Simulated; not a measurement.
**Cost against accuracy in the optics of Ga2SO (model structure)**

Settings are changed, step by step, from a base run on Ga2SO (model structure). The cell was made here by substitution or stacking, whether or not such a phase is known.

Program: an electronic-structure code. Level of theory: DFT, PBE, plane-wave PAW, default files, scalar-relativistic, independent-particle optical response without local fields. Results are calculated unless marked as measured.

## (1) The starting structure

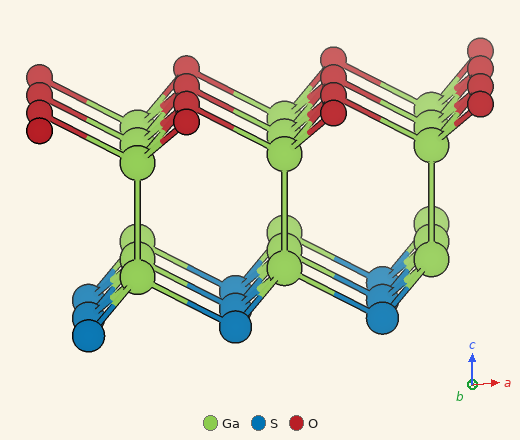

The cell as given, nearly edge on (gallium green, sulfur blue, oxygen red). 3×3×1 cells are drawn. Bonds to atoms that aren't drawn are left out. Some periodic images of atoms are drawn too.

The cell holds 4 atoms: 2 Ga, 1 S and 1 O. Cell: a = 3.325 Å, b = 3.325 Å, c = 32.229 Å, α = 90.0°, β = 90.0°, γ = 60.0°. The S of the upper face replaced by O in a single layer of GaS. Vacuum lies along c. The height across the vacuum is the one that the program set for its solve, not the one typed.

## (2) Relaxation

Spectra hang on bond lengths, so the cell is first brought to its minimum.

This step: DFT, PBE, plane-wave PAW, default files, scalar-relativistic, relaxation.

Contents of input.yaml:

```yaml
crystal:
  lattice:
    - [3.32504061, 0.0, 0.0]
    - [1.66252031, 2.87956963, 0.0]
    - [0.0, 0.0, 20.56739631]
  atoms:
    - { symbol: Ga, position: [0.66666667, 0.66666667, 0.55464821] }
    - { symbol: Ga, position: [0.66666667, 0.66666667, 0.44535179] }
    - { symbol: S, position: [0.33333333, 0.33333333, 0.39754954] }
    - { symbol: O, position: [0.0, 0.0, 0.60245046] }
  periodic: [true, true, false]
kpoints:
  mp_grid: { grid: [9, 9, 1] }
scf:
  occupations: { method: fermi_dirac, width: 0.05 }
hamiltonian:
  xc: pbe
  pseudopotentials: { kind: paw }
output:
  forces: true
  stress: true
relax:
  f_tol: 0.02
  max_steps: 50
  cell: {}
```

Launch:

```console
> dft run input.yaml --threads 4 --pin off --max-ram 8192MiB --backend cpu --events-out ev --progress --plain --runs-dir out
```

Numbers of over 12 decimals in the logs are rounded to 6 here.

The log of the run:

```text
[...]
cell:  # Å, volume = 318.0061 Å³
    - [3.375453, -2.930518349693276e-9, 0]
    - [1.687726, 2.923228, 0]
    - [0, 0, 32.228557]
  atoms:
    - { symbol: Ga, position: [0.666667, 0.666667, 0.362529] }
    - { symbol: Ga, position: [0.666667, 0.666667, 0.285471] }
    - { symbol: S, position: [0.333333, 0.333333, 0.248243] }
    - { symbol: O, position: [-2.422550403003085e-19, -1.4708403167720014e-17, 0.380102] }
[key lines of the parts left out:]
SCF converged after 7 iterations
Free energy (F): -9036.743265 eV
Fermi energy:    -5.359744 eV
P = ½ c Tr σ = 0.0071 N/m
```

Elapsed: 16 s, on 4 threads of AMD EPYC 7R13 (Zen 3), shared host; peak memory 0.65 GiB.

With the open boundary the program solves in a cell lengthened to 32.2 Å along the normal; volumes below are of that cell.

Step by step:

```
step  energy less that of the first step (eV)  largest force component (eV/Å)  volume (Å³)
   1                                   0.0000                          5.2319       308.58
   2                                  -1.1200                          1.0137       321.70
   3                                  -1.1851                          0.2376       317.50
   4                                  -1.1880                          0.0504       317.50
   5                                  -1.1881                          0.0035       317.69
  6*                                  -1.1912                          0.0036       317.69
   7                                  -1.1912                          0.0006       318.01
  8*                                  -1.1913                          0.0006       318.01
```

Relaxation steps marked * repeat the geometry before them on a plane-wave basis chosen anew for their cell, so energy and pressure can jump there.

Forces are held to the 6 operations that the run works with; a distortion that breaks them can't arise in this run.

```
cell as run  before  after  change
      a (Å)   3.325  3.375  +1.5 %
      b (Å)   3.325  3.375  +1.5 %
```

The atoms that moved most (Å, along periodic axes as changes of fractional coordinates times the final cell, across vacuum about the mean position):

```
atom     dx     dy      dz  length
 Ga1  0.000  0.000   0.276   0.276
  S3  0.000  0.000  -0.176   0.176
  O4  0.000  0.000  -0.141   0.141
 Ga2  0.000  0.000   0.041   0.041
```

The relaxation ends with a largest force component of 5.7e-4 eV/Å.

## (3) Spectrum

The spectrum is a sum over vertical transitions between filled and empty bands at the fixed density, so many empty bands are needed.

This step: DFT, PBE, plane-wave PAW, default files, scalar-relativistic, independent-particle optical response without local fields.

Contents of input.yaml:

```yaml
crystal:
  lattice:
    - [3.3754525821, -2.9e-09, 0.0]
    - [1.6877262936, 2.9232276839, 0.0]
    - [0.0, 0.0, 32.2285568518]
  atoms:
    - { symbol: Ga, position: [0.6666666667, 0.6666666667, 0.3625294122] }
    - { symbol: Ga, position: [0.6666666667, 0.6666666667, 0.2854713962] }
    - { symbol: S, position: [0.3333333333, 0.3333333333, 0.2482432811] }
    - { symbol: O, position: [0.0, 0.0, 0.3801020035] }
  periodic: [true, true, false]
kpoints:
  mp_grid: { grid: [9, 9, 1] }
scf:
  occupations: { method: fixed }
hamiltonian:
  xc: pbe
  pseudopotentials: { kind: paw }
output:
  optics:
    e_range: [0, 10]
    de: 0.05
    sigma: 0.1
    nscf_kmesh: { grid: [18, 18, 1] }
    bands: { spectra_wanted_up_to: 10 }
```

The log of the run:

```text
[...]
Crystal: 4 atoms, lattice volume = 318.006 Å³
Basis set: ecut = 420 eV, 6263 PW (Γ)
Bands: 23, of which v1, the nominal top of the filled ones, is band 19 counted from 1 (18 counted from 0)
[...]
k-points: 12 of 81 (time reversal used)
[...]
SCF 1 converged in 12 iterations: F = -9036.743299 eV  dr2 = 2.13e-12
[...]
SCF converged after 12 iterations
Free energy (F): -9036.743299 eV
[...]
Fermi energy:    -6.068214 eV
[...]
(head of the table of spectra)
# eps_inf(xx yy zz) = 2.365739 2.365739 2.306877
# eps_inf_bands = all
# eps_inf_summed_bands(xx yy zz) = 2.333403 2.333403 2.269490
# eps_inf_completed(xx yy zz) = 2.365739 2.365739 2.306877
# k_sum = mesh_cells
# eps2_relative_error = 0.0011
# eps_inf_relative_error = 0.0041
# f_sum_n_eff(xx yy zz) = 13.673395 13.673395 12.878983 of n_electrons = 38.000000
# f_sum_n_eff_momentum_only(xx yy zz) = 15.086664 15.086664 14.186093
# n_bands = 45
# n_bands_set_by = photon_energy
# valid_up_to_ev = 14.380026
# evaluated_top_ev = 35.150000
# all_electron_strengths = true
# band_completion = completed
# lanczos_steps = 9
# wanted_up_to_ev = 10.000000
# change_inside_cells = 0.0003 (estimated)
```

Elapsed: 44 s, on 4 threads; peak memory 1.3 GiB.

This step gave:

* static polarisability along x: 3.503 Å
* onset (0.5 % absorbance, or the direct gap if higher): 2.291 eV
* strongest absorbance peak: 6.190 eV
* peak absorbance: 25.87 %
* least direct gap on the mesh: 1.378 eV
* bands summed: 45
* spectra valid up to: 14.38 eV
* program's estimate of the k-sum error in Im epsilon: 0.11 %
* electrons in the f-sum: 13.67

The absorbance of the free sheet, E ∥ x or y has structure finer than the step of the table below, so its rows give means over 0.5 eV, whole bins alone (the curve runs from 0 to 10 eV). Peaks (eV: height): 4.20: 14.1, 6.20: 25.8.

The absorbance of the free sheet, E ∥ x or y by photon energy; means over each step:

| photon energy (eV) | absorbance of the free sheet, E ∥ x or y (%) |
| --- | --- |
| 1.0 | 0.00122 |
| 1.5 | 0.309 |
| 2.0 | 0.227 |
| 2.5 | 1.60 |
| 3.0 | 3.03 |
| 3.5 | 5.92 |
| 4.0 | 8.92 |
| 4.5 | 7.06 |
| 5.0 | 10.2 |
| 5.5 | 18.4 |
| 6.0 | 22.9 |
| 6.5 | 18.1 |
| 7.0 | 17.0 |
| 7.5 | 15.0 |
| 8.0 | 11.9 |
| 8.5 | 9.95 |
| 9.0 | 9.99 |
| 9.5 | 9.45 |

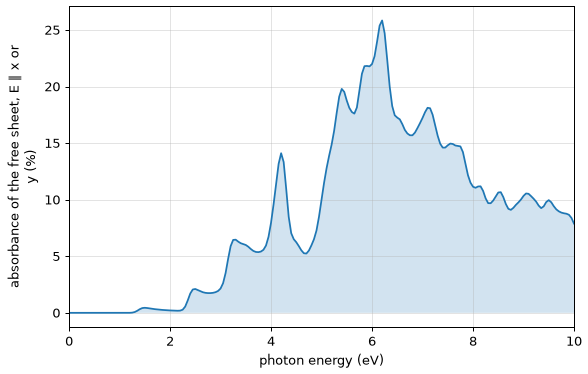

Absorbance of the free sheet, E ∥ x or y, plotted against photon energy.

## (4) Scissors of 1.5 eV

A scissors shift moves all empty bands up rigidly, as a cheap stand-in for the quasiparticle correction.

input.yaml: that of step 3 with these lines changed.

```diff
@@ -23,2 +23,3 @@
     sigma: 0.1
+    scissors: 1.5
     nscf_kmesh: { grid: [18, 18, 1] }
```

The log of the run:

```text
[...]
Crystal: 4 atoms, lattice volume = 318.006 Å³
Basis set: ecut = 420 eV, 6263 PW (Γ)
Bands: 23, of which v1, the nominal top of the filled ones, is band 19 counted from 1 (18 counted from 0)
[...]
k-points: 12 of 81 (time reversal used)
[...]
SCF 1 converged in 12 iterations: F = -9036.743299 eV  dr2 = 2.13e-12
[...]
SCF converged after 12 iterations
Free energy (F): -9036.743299 eV
[...]
Fermi energy:    -6.068214 eV
[...]
(head of the table of spectra)
# eps_inf(xx yy zz) = 2.064221 2.064221 2.001917
# eps_inf_bands = all
# eps_inf_summed_bands(xx yy zz) = 2.026609 2.026609 1.958065
# eps_inf_completed(xx yy zz) = 2.064221 2.064221 2.001917
# k_sum = mesh_cells
# eps2_relative_error = 0.0012
# eps_inf_relative_error = 0.0043
# f_sum_n_eff(xx yy zz) = 13.115582 13.115582 12.193375 of n_electrons = 38.000000
# f_sum_n_eff_momentum_only(xx yy zz) = 14.530496 14.530496 13.456709
# n_bands = 39
# n_bands_set_by = photon_energy
# valid_up_to_ev = 13.848744
# evaluated_top_ev = 34.100000
# all_electron_strengths = true
# band_completion = completed
# lanczos_steps = 10
# wanted_up_to_ev = 10.000000
# change_inside_cells = 0.0005 (estimated)
```

Elapsed: 32 s, on 4 threads; peak memory 1.2 GiB; 2 min of CPU time.

Numbers from this step:

```
static polarisability along x                         : 2.729 Å
onset (0.5 % absorbance, or the direct gap if higher) : 2.878 eV
strongest absorbance peak                             : 7.688 eV
peak absorbance                                       : 29.89 %
least direct gap on the mesh                          : 2.878 eV
bands summed                                          : 39
spectra valid up to                                   : 13.85 eV
program's estimate of the k-sum error in Im epsilon   : 0.12 %
electrons in the f-sum                                : 13.12
```

The absorbance of the free sheet has structure finer than the step of the table below, so its rows give means over 0.5 eV, whole bins alone (the curve runs from 0 to 10 eV). Peaks (eV: height): base run 4.20: 14.1, 6.20: 25.8; scissors of 1.5 eV 5.70: 18.1, 7.70: 29.8.

The runs together. Absorbance of the free sheet against photon energy; means over each step:

```csv
photon energy (eV),base run (%),scissors of 1.5 eV (%)
1.0,0.00122,0
1.5,0.309,0
2.0,0.227,0
2.5,1.60,0.00269
3.0,3.03,0.608
3.5,5.92,0.398
4.0,8.92,2.52
4.5,7.06,4.42
5.0,10.2,8.24
5.5,18.4,11.7
6.0,22.9,9.17
6.5,18.1,12.7
7.0,17.0,22.2
7.5,15.0,26.7
8.0,11.9,21.3
8.5,9.95,19.8
9.0,9.99,17.4
9.5,9.45,13.8
```

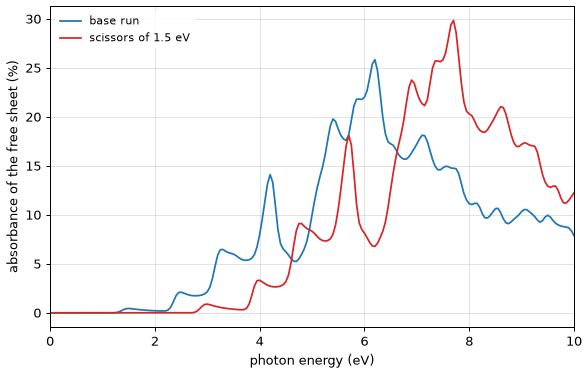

Absorbance of the free sheet, plotted against photon energy.

The static polarisability goes from 3.50 to 2.73 Å, the least direct gap goes from 1.38 to 2.88 eV, the onset goes from 2.29 to 2.88 eV and the strongest peak goes from 6.19 to 7.69 eV, in 72 % of the base run's time.

## (5) What came out

| Quantity | Value |
| --- | --- |
| static polarisability along x | 3.50 Å |
| onset (0.5 % absorbance, or the direct gap if higher) | 2.29 eV |
| strongest absorbance peak | 6.19 eV |
| peak absorbance | 25.9 % |

In words: The static polarisability moves in “scissors of 1.5 eV” (-22 %). The absorbance passes 0.5 % only at 2.29 eV, 0.91 eV above the least direct gap: the lowest transitions are weak or forbidden for this polarisation, or few states take part. Excitons and phonon-assisted transitions are missing, and so are local fields; PBE gaps are as a rule too small, which pulls the onset down and the polarisability up. In the base run ε includes the program's bounded estimate of what the bands above those summed add. In the base run the cell is 32.2 Å high, and the in-plane polarisability is (ε − 1) times that height over 4π; a run in another cell uses its own height.

[Logs are printed without paths, hosts, clocks, repeated set-up lines and the standing remarks that a program may print on its own settings, such as how far it seeks lower states.]

[Hosts, paths, dates, database ids (printed as entryN), source tags and the programs' standing remarks are cut or masked in the printed files.]
